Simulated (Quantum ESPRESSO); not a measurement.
## Workfunction calculation, with input and output: Zn

- system: Zn (slab, 5 atoms in the cell)
- method: Kohn-Sham DFT of a periodic cell, PBE, unnamed-code NC SR PBE, no spin polarisation (Quantum ESPRESSO 7.5)

The structure derives from a Materials Project entry.

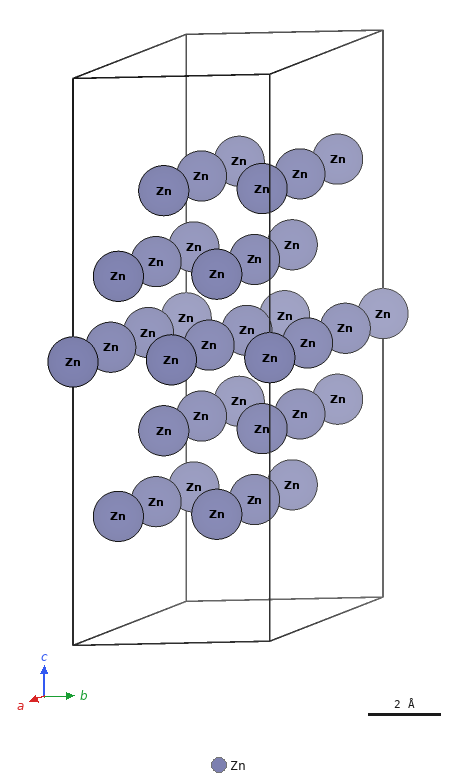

**Figure 1.** The structure (spheres-only view of the 3 × 2 repeat of the cell, with the vacuum cut short, seen slightly off an axis). An atom can appear more than once, as a periodic image.

**The input**
```
&CONTROL
  calculation = 'scf'
  prefix = 'pwscf'
  outdir = './tmp'
  pseudo_dir = './pseudo'
  tprnfor = .true.
  disk_io = 'low'
/
&SYSTEM
  ibrav = 0
  celldm(1) = 8
  nat = 5
  ntyp = 1
  ecutwfc = 84
  nbnd = 64
  occupations = 'smearing'
  smearing = 'fd'
  degauss = 0.00367493
/
&ELECTRONS
  conv_thr = 5d-09
  electron_maxstep = 150
  mixing_beta = 0.3
  mixing_mode = 'local-TF'
/
ATOMIC_SPECIES
Zn    65.3800 Zn.upf
CELL_PARAMETERS alat
  0.6563521654409  -0.0000000000000   0.0000000000000
 -0.3281760827204   0.5684176491007  -0.0000000000000
  0.0000000000000   0.0000000000000   5.6868736795412
ATOMIC_POSITIONS crystal
Zn     0.6666666667    0.3333333333    0.3115276234
Zn     0.3333333333    0.6666666667    0.4057638117
Zn     0.0000000000    0.0000000000    0.5000000000
Zn     0.6666666667    0.3333333333    0.5942361883
Zn     0.3333333333    0.6666666667    0.6884723766
K_POINTS automatic
7 7 1 0 0 0
```

**File pp_density.in**
```
&INPUTPP
  prefix = 'pwscf'
  outdir = './tmp'
  filplot = 'density.dat'
  plot_num = 0
/
&PLOT
  nfile = 1
  filepp(1) = 'density.dat'
  iflag = 3
  output_format = 6
  fileout = 'density.cube'
/
```

**File pp_potential.in**
```
&INPUTPP
  prefix = 'pwscf'
  outdir = './tmp'
  filplot = 'potential.dat'
  plot_num = 11
/
&PLOT
  nfile = 1
  filepp(1) = 'potential.dat'
  iflag = 3
  output_format = 6
  fileout = 'potential.cube'
/
```

**File pp_elf.in**
```
&INPUTPP
  prefix = 'pwscf'
  outdir = './tmp'
  filplot = 'elf.dat'
  plot_num = 8
/
&PLOT
  nfile = 1
  filepp(1) = 'elf.dat'
  iflag = 3
  output_format = 6
  fileout = 'elf.cube'
/
```

Run as:
```bash
OMP_NUM_THREADS=1 mpirun -n 2 pw.x -nk 2 -in pw.in > pw.out
OMP_NUM_THREADS=1 mpirun -n 1 pp.x -in pp_density.in > pp_density.out
OMP_NUM_THREADS=1 mpirun -n 1 pp.x -in pp_potential.in > pp_potential.out
OMP_NUM_THREADS=1 mpirun -n 1 pp.x -in pp_elf.in > pp_elf.out
```

**Output**
```
This program is part of the open-source Quantum ESPRESSO suite
     for quantum simulation of materials; please cite
         "P. Giannozzi et al., J. Phys.:Condens. Matter 21 395502 (2009);
         "P. Giannozzi et al., J. Phys.:Condens. Matter 29 465901 (2017);
         "P. Giannozzi et al., J. Chem. Phys. 152 154105 (2020);
          URL
     in publications or presentations arising from this work. More details at

     Message from routine setup:
     using ibrav=0 with symmetry is DISCOURAGED, use correct ibrav instead

     K-points division:     npool     =       2
     Subspace diagonalization in iterative solution of the eigenvalue problem:
     a serial algorithm will be used

     G-vector sticks info
     --------------------
     sticks:   dense  smooth     PW     G-vecs:    dense   smooth      PW
     Sum         649     649    187               113233   113233   17669

     Using Slab Decomposition

     bravais-lattice index     =            0
     lattice parameter (alat)  =       8.0000  a.u.
     unit-cell volume          =    1086.2956 (a.u.)^3
     number of atoms/cell      =            5
     number of atomic types    =            1
     number of electrons       =       100.00
     number of Kohn-Sham states=           64
     kinetic-energy cutoff     =      84.0000  Ry
     charge density cutoff     =     336.0000  Ry
     scf convergence threshold =      5.0E-09
     mixing beta               =       0.3000
     number of iterations used =            8  local-TF  mixing
     Exchange-correlation= PBE
                           (   1   4   3   4   0   0   0)

     celldm(1)=   8.000000  celldm(2)=   0.000000  celldm(3)=   0.000000
     celldm(4)=   0.000000  celldm(5)=   0.000000  celldm(6)=   0.000000

     crystal axes: (cart. coord. in units of alat)
               a(1) = (   0.656352  -0.000000   0.000000 )
               a(2) = (  -0.328176   0.568418  -0.000000 )
               a(3) = (   0.000000   0.000000   5.686874 )

     reciprocal axes: (cart. coord. in units 2 pi/alat)
               b(1) = (  1.523572  0.879635 -0.000000 )
               b(2) = (  0.000000  1.759270 -0.000000 )
               b(3) = (  0.000000  0.000000  0.175844 )

     PseudoPot. # 1 for Zn read from file:
     Zn.upf
     Pseudo is Norm-conserving + core correction, Zval = 20.0
    unnamed make-channels, of a published file: Generated using ONCVPSP code by D. R.
     Using radial grid of 1326 points,  7 beta functions with:
                l(1) =   0
                l(2) =   0
                l(3) =   1
                l(4) =   1
                l(5) =   2
                l(6) =   2
                l(7) =   3

     atomic species   valence    mass     pseudopotential
     Zn               20.00    65.38000     Zn( 1.00)

     12 Sym. Ops., with inversion, found

   Cartesian axes

     site n.     atom                  positions (alat units)
         1        Zn     tau(   1) = (   0.3281761   0.1894725   1.7716182  )
         2        Zn     tau(   2) = (  -0.0000000   0.3789451   2.3075275  )
         3        Zn     tau(   3) = (   0.0000000   0.0000000   2.8434368  )
         4        Zn     tau(   4) = (   0.3281761   0.1894725   3.3793461  )
         5        Zn     tau(   5) = (  -0.0000000   0.3789451   3.9152554  )

     number of k points=     8  Fermi-Dirac smearing, width (Ry)=  0.0037
                       cart. coord. in units 2pi/alat
        k(    1) = (   0.0000000   0.0000000   0.0000000), wk =   0.0408163
        k(    2) = (   0.0000000   0.2513243   0.0000000), wk =   0.2448980
        k(    3) = (   0.0000000   0.5026485   0.0000000), wk =   0.2448980
        k(    4) = (   0.0000000   0.7539728   0.0000000), wk =   0.2448980
        k(    5) = (   0.2176532   0.3769864   0.0000000), wk =   0.2448980
        k(    6) = (   0.2176532   0.6283106   0.0000000), wk =   0.4897959
        k(    7) = (   0.2176532   0.8796349   0.0000000), wk =   0.2448980
        k(    8) = (   0.4353064   0.7539728   0.0000000), wk =   0.2448980

     Dense  grid:   113233 G-vectors     FFT dimensions: (  32,  32, 270)

     Initial potential from superposition of free atoms

     starting charge      99.9993, renormalised to     100.0000

     negative rho (up, down):  1.097E-05 0.000E+00
     Starting wfcs are   50 randomized atomic wfcs +   14 random wfcs

     Self-consistent Calculation

     iteration #  1     ecut=    84.00 Ry     beta= 0.30
     Davidson diagonalization with overlap
     ethr =  1.00E-02,  avg # of iterations =  6.6

     Threshold (ethr) on eigenvalues was too large:
     Diagonalizing with lowered threshold

     Davidson diagonalization with overlap
     ethr =  1.05E-04,  avg # of iterations =  3.6

     negative rho (up, down):  1.335E-06 0.000E+00

     total energy              =   -2090.10948482 Ry
     estimated scf accuracy    <       0.10846745 Ry

     iteration #  2     ecut=    84.00 Ry     beta= 0.30
     Davidson diagonalization with overlap
     ethr =  1.08E-04,  avg # of iterations =  1.0

     negative rho (up, down):  1.479E-07 0.000E+00

     total energy              =   -2090.08363049 Ry
     estimated scf accuracy    <       0.05779589 Ry

     iteration #  3     ecut=    84.00 Ry     beta= 0.30
     Davidson diagonalization with overlap
     ethr =  5.78E-05,  avg # of iterations =  2.0

     negative rho (up, down):  1.036E-08 0.000E+00

     total energy              =   -2090.09489401 Ry
     estimated scf accuracy    <       0.00198612 Ry

     iteration #  4     ecut=    84.00 Ry     beta= 0.30
     Davidson diagonalization with overlap
     ethr =  1.99E-06,  avg # of iterations =  3.6

     negative rho (up, down):  6.978E-06 0.000E+00

     total energy              =   -2090.09471166 Ry
     estimated scf accuracy    <       0.00078390 Ry

     iteration #  5     ecut=    84.00 Ry     beta= 0.30
     Davidson diagonalization with overlap
     ethr =  7.84E-07,  avg # of iterations =  2.0

     negative rho (up, down):  8.485E-07 0.000E+00

     total energy              =   -2090.09478255 Ry
     estimated scf accuracy    <       0.00014187 Ry

     iteration #  6     ecut=    84.00 Ry     beta= 0.30
     Davidson diagonalization with overlap
     ethr =  1.42E-07,  avg # of iterations =  2.0

     negative rho (up, down):  5.532E-08 0.000E+00

     total energy              =   -2090.09478555 Ry
     estimated scf accuracy    <       0.00002018 Ry

     iteration #  7     ecut=    84.00 Ry     beta= 0.30
     Davidson diagonalization with overlap
     ethr =  2.02E-08,  avg # of iterations =  2.0

     negative rho (up, down):  1.516E-08 0.000E+00

     total energy              =   -2090.09479186 Ry
     estimated scf accuracy    <       0.00000097 Ry

     iteration #  8     ecut=    84.00 Ry     beta= 0.30
     Davidson diagonalization with overlap
     ethr =  9.73E-10,  avg # of iterations =  2.0

     total energy              =   -2090.09479138 Ry
     estimated scf accuracy    <       0.00000154 Ry

     iteration #  9     ecut=    84.00 Ry     beta= 0.30
     Davidson diagonalization with overlap
     ethr =  9.73E-10,  avg # of iterations =  2.0

     total energy              =   -2090.09479144 Ry
     estimated scf accuracy    <       0.00000024 Ry

     iteration # 10     ecut=    84.00 Ry     beta= 0.30
     Davidson diagonalization with overlap
     ethr =  2.40E-10,  avg # of iterations =  1.9

     total energy              =   -2090.09479141 Ry
     estimated scf accuracy    <       0.00000007 Ry

     iteration # 11     ecut=    84.00 Ry     beta= 0.30
     Davidson diagonalization with overlap
     ethr =  6.52E-11,  avg # of iterations =  2.0

     End of self-consistent calculation

          k = 0.0000 0.0000 0.0000 ( 14227 PWs)   bands (ev):

  -121.6467-121.6467-121.5396-121.3458-121.3458 -75.7927 -75.7920 -75.7860
   -75.7860 -75.7860 -75.7860 -75.7033 -75.6704 -75.6704 -75.5017 -75.5017
   -75.4775 -75.4775 -75.4775 -75.4775  -5.2446  -4.5018  -3.5736  -3.3431
    -3.3062  -2.7190  -2.7190  -2.6884  -2.6844  -2.6844  -2.6187  -2.6187
    -2.6186  -2.4313  -2.4313  -2.4092  -2.4092  -2.2774  -2.2774  -2.2566
    -2.2566  -2.2554  -2.1241  -2.1241  -1.9677  -1.9677  -1.9528  -1.9528
    -0.9123   1.3440   2.9546   6.1066   8.1357   8.7243   9.9598   9.9755
    12.2127  12.5037  15.3050  15.5670  19.0848  19.0905  20.1728  20.1728

          k = 0.0000 0.2513 0.0000 ( 14163 PWs)   bands (ev):

  -121.6465-121.6465-121.5393-121.3456-121.3456 -75.7922 -75.7917 -75.7891
   -75.7890 -75.7868 -75.7868 -75.7031 -75.6735 -75.6712 -75.5014 -75.5014
   -75.4806 -75.4806 -75.4783 -75.4783  -4.7137  -4.0064  -3.2856  -3.1170
    -3.1038  -2.8092  -2.7722  -2.7020  -2.6678  -2.6252  -2.5974  -2.5794
    -2.5449  -2.5448  -2.4665  -2.4308  -2.3773  -2.3398  -2.3373  -2.2815
    -2.2316  -2.1978  -2.1377  -2.1201  -2.0392  -1.9751  -1.9564  -1.7126
    -0.3399   1.8285   3.6610   6.6076   8.6385   9.2551  10.4756  10.5002
    12.7378  13.0015  14.9266  15.6457  15.8203  16.0802  16.9038  17.4843

          k = 0.0000 0.5026 0.0000 ( 14119 PWs)   bands (ev):

  -121.6459-121.6459-121.5388-121.3450-121.3450 -75.7960 -75.7959 -75.7913
   -75.7910 -75.7886 -75.7886 -75.7025 -75.6803 -75.6730 -75.5007 -75.5007
   -75.4874 -75.4874 -75.4801 -75.4801  -3.5419  -3.2723  -3.1418  -3.0851
    -2.9859  -2.8975  -2.8074  -2.6865  -2.6304  -2.5861  -2.5795  -2.4700
    -2.4616  -2.4386  -2.3531  -2.3185  -2.2576  -2.2188  -2.1671  -2.1520
    -2.1460  -2.0107  -2.0050  -1.9986  -1.9747  -1.9514  -1.5736  -0.4471
     1.1827   3.2749   5.5357   8.0919   9.1652   9.9129  10.2314  10.8389
    11.1934  12.0027  12.0947  12.7493  14.2264  14.3618  14.7733  15.0511

          k = 0.0000 0.7540 0.0000 ( 14114 PWs)   bands (ev):

  -121.6455-121.6455-121.5383-121.3446-121.3446 -75.8016 -75.8014 -75.7906
   -75.7904 -75.7901 -75.7901 -75.7021 -75.6857 -75.6745 -75.5002 -75.5002
   -75.4929 -75.4929 -75.4816 -75.4816  -3.3693  -3.3023  -3.2485  -3.2186
    -3.0757  -2.9590  -2.9166  -2.7130  -2.6411  -2.6324  -2.6236  -2.4937
    -2.3328  -2.2803  -2.2165  -2.1076  -2.1057  -2.0935  -2.0391  -2.0180
    -1.9903  -1.9564  -1.9518  -1.7813  -1.7807   0.3018   0.9808   2.1647
     3.6259   4.2317   4.8975   5.8697   6.5493   7.8794   8.6035   9.7051
    10.8155  12.0897  12.8690  13.4457  13.7234  14.2241  14.6206  14.7059

          k = 0.2177 0.3770 0.0000 ( 14165 PWs)   bands (ev):

  -121.6461-121.6461-121.5389-121.3452-121.3452 -75.7937 -75.7936 -75.7915
   -75.7912 -75.7885 -75.7885 -75.7027 -75.6780 -75.6730 -75.5009 -75.5009
   -75.4851 -75.4851 -75.4801 -75.4801  -3.7856  -3.2957  -3.0169  -2.9644
    -2.9636  -2.8826  -2.8796  -2.8077  -2.6333  -2.6240  -2.5701  -2.5585
    -2.4930  -2.4781  -2.4435  -2.4070  -2.3710  -2.3379  -2.2801  -2.1957
    -2.1867  -2.1290  -2.0441  -2.0093  -1.9891  -1.9773  -1.7916  -0.8935
     0.6857   2.7963   4.9505   7.6207   9.6419  10.3122  11.4903  11.5338
    12.2556  12.2975  12.9001  13.2246  13.7857  13.9632  14.2693  14.4687

          k = 0.2177 0.6283 0.0000 ( 14104 PWs)   bands (ev):

  -121.6456-121.6456-121.5384-121.3447-121.3447 -75.7991 -75.7989 -75.7910
   -75.7910 -75.7907 -75.7906 -75.7022 -75.6832 -75.6754 -75.5003 -75.5003
   -75.4904 -75.4904 -75.4825 -75.4825  -3.2185  -3.1553  -3.0901  -3.0556
    -2.9955  -2.9212  -2.7742  -2.7040  -2.6661  -2.6566  -2.5410  -2.5125
    -2.4978  -2.4371  -2.3107  -2.2578  -2.2241  -2.1749  -2.1674  -2.1211
    -2.0694  -2.0478  -1.9775  -1.9112  -1.8956  -0.6453  -0.0004   1.1885
     2.7817   4.7828   6.7795   7.2605   7.9273   9.0552   9.6400  10.4156
    10.8389  11.3728  11.7346  12.4141  12.4985  12.6898  13.4689  13.6627

          k = 0.2177 0.8796 0.0000 ( 14118 PWs)   bands (ev):

  -121.6454-121.6454-121.5382-121.3444-121.3444 -75.8014 -75.8013 -75.7922
   -75.7922 -75.7904 -75.7902 -75.7020 -75.6856 -75.6766 -75.5000 -75.5000
   -75.4927 -75.4927 -75.4837 -75.4837  -3.2537  -3.2316  -3.1453  -3.1237
    -3.0486  -2.8908  -2.8339  -2.7451  -2.7261  -2.5859  -2.5522  -2.5518
    -2.3670  -2.3548  -2.3051  -2.1833  -2.1410  -2.0954  -2.0775  -2.0449
    -2.0262  -1.9559  -1.9423  -1.8880  -1.8796   2.4378   2.5517   3.0928
     3.4441   4.1365   4.7239   5.9700   6.5682   7.9857   8.3268   9.9175
    10.4302  10.6000  11.2743  12.1450  12.3054  13.3400  13.7243  14.6784

          k = 0.4353 0.7540 0.0000 ( 14094 PWs)   bands (ev):

  -121.6453-121.6453-121.5382-121.3444-121.3444 -75.7993 -75.7992 -75.7952
   -75.7951 -75.7902 -75.7902 -75.7019 -75.6835 -75.6795 -75.5000 -75.5000
   -75.4906 -75.4906 -75.4866 -75.4866  -3.1067  -3.0733  -2.9747  -2.9441
    -2.8868  -2.8758  -2.8360  -2.8279  -2.7021  -2.6289  -2.5701  -2.4642
    -2.3783  -2.3663  -2.3566  -2.3038  -2.2393  -2.2336  -2.2025  -2.1572
    -2.1111  -2.0354  -1.9959  -1.9525  -1.9295   2.0382   2.7658   3.9703
     5.4547   5.8069   5.8162   6.4311   6.7169   7.4411   7.7307   8.1584
     9.3270   9.5693  10.2856  11.3143  11.3697  12.4068  13.7328  13.8145

     the Fermi energy is     4.8446 ev

!    total energy              =   -2090.09479142 Ry
     estimated scf accuracy    <          3.7E-09 Ry
     smearing contrib. (-TS)   =      -0.00203580 Ry
     internal energy E=F+TS    =   -2090.09275563 Ry

     The total energy is F=E-TS. E is the sum of the following terms:
     one-electron contribution =  -12809.94621196 Ry
     hartree contribution      =    6399.21086536 Ry
     xc contribution           =    -224.42860767 Ry
     ewald contribution        =    4545.07119864 Ry

     convergence has been achieved in  11 iterations

     Forces acting on atoms (cartesian axes, Ry/au):

     atom    1 type  1   force =     0.00000000    0.00000000   -0.00512861
     atom    2 type  1   force =     0.00000000    0.00000000   -0.00031780
     atom    3 type  1   force =     0.00000000   -0.00000000    0.00000000
     atom    4 type  1   force =     0.00000000    0.00000000    0.00031780
     atom    5 type  1   force =     0.00000000    0.00000000    0.00512861

     Total force =     0.007267     Total SCF correction =     0.000218

=------------------------------------------------------------------------------=
   JOB DONE.
=------------------------------------------------------------------------------=
```

**File pp_potential.out**
```
This program is part of the open-source Quantum ESPRESSO suite
     for quantum simulation of materials; please cite
         "P. Giannozzi et al., J. Phys.:Condens. Matter 21 395502 (2009);
         "P. Giannozzi et al., J. Phys.:Condens. Matter 29 465901 (2017);
         "P. Giannozzi et al., J. Chem. Phys. 152 154105 (2020);
          URL
     in publications or presentations arising from this work. More details at

     ./tmp/pwscf.save/

     IMPORTANT: XC functional enforced from input :
     Exchange-correlation= PBE
                           (   1   4   3   4   0   0   0)
     Any further DFT definition will be discarded
     Please, verify this is what you really want

     G-vector sticks info
     --------------------
     sticks:   dense  smooth     PW     G-vecs:    dense   smooth      PW
     Sum         649     649    187               113233   113233   17669

     Using Slab Decomposition

     Calling punch_plot, plot_num =  11
     Writing data to file  potential.dat
     Reading data from file  potential.dat

     Writing data to be plotted to file potential.cube
     Plot Type: 3D                     Output format: Gaussian cube

=------------------------------------------------------------------------------=
   JOB DONE.
=------------------------------------------------------------------------------=
```

**File pp_elf.out**
```
This program is part of the open-source Quantum ESPRESSO suite
     for quantum simulation of materials; please cite
         "P. Giannozzi et al., J. Phys.:Condens. Matter 21 395502 (2009);
         "P. Giannozzi et al., J. Phys.:Condens. Matter 29 465901 (2017);
         "P. Giannozzi et al., J. Chem. Phys. 152 154105 (2020);
          URL
     in publications or presentations arising from this work. More details at

     ./tmp/pwscf.save/

     IMPORTANT: XC functional enforced from input :
     Exchange-correlation= PBE
                           (   1   4   3   4   0   0   0)
     Any further DFT definition will be discarded
     Please, verify this is what you really want

     G-vector sticks info
     --------------------
     sticks:   dense  smooth     PW     G-vecs:    dense   smooth      PW
     Sum         649     649    187               113233   113233   17669

     Using Slab Decomposition

     Calling punch_plot, plot_num =   8
     Message from routine do_elf_kin:
     elf/kin + US not fully implemented
     Writing data to file  elf.dat
     Reading data from file  elf.dat

     Writing data to be plotted to file elf.cube
     Plot Type: 3D                     Output format: Gaussian cube

=------------------------------------------------------------------------------=
   JOB DONE.
=------------------------------------------------------------------------------=
```

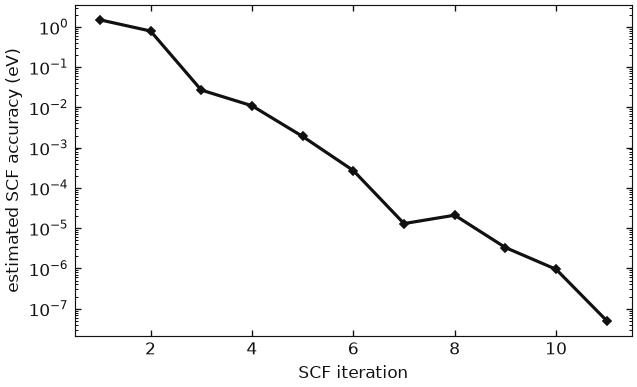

**Figure 2.** Convergence of the self-consistent field: estimated SCF accuracy against the iteration. The field takes 11 iterations in all.

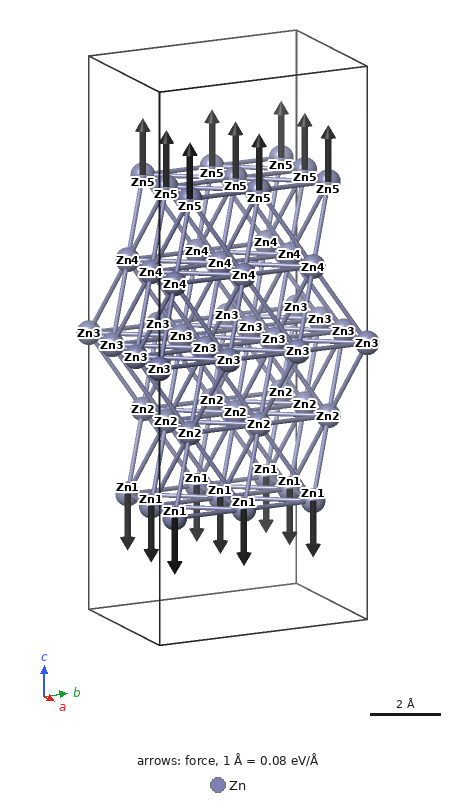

**Figure 3.** Forces on the atoms as black arrows (ball-and-stick view of the 3 × 3 repeat of the cell, with the vacuum cut short, seen slightly off an axis; atoms are numbered from 1 in the order of the input); the smallest are left out. The largest act on Zn1, Zn5 (0.13 eV/Å). The geometry is not a stationary point of this energy.

**Results in brief**

| quantity | value |
| --- | --- |
| outcome | converged |
| electrons treated | 100 |
| free energy | −28437.1883 eV |
| work function, top face | 4.18 eV |
| work function, bottom face | 4.18 eV |
| Fermi energy | 4.845 eV |
| gap on the k-point mesh | none (metallic) |
| work function (upper face) | 4.18 eV |
| largest force (length of the vector) | 0.132 eV/Å |
| hardware | 2 threads of Arm Neoverse V1, 24 GiB of memory available, shared host |
| wall time | 94 s (CPU time 3 min) |
| peak memory | 0.54 GiB |

**Remarks**

Notes on the run: negative rho. Points of doubt noted for this run: coarse mesh.
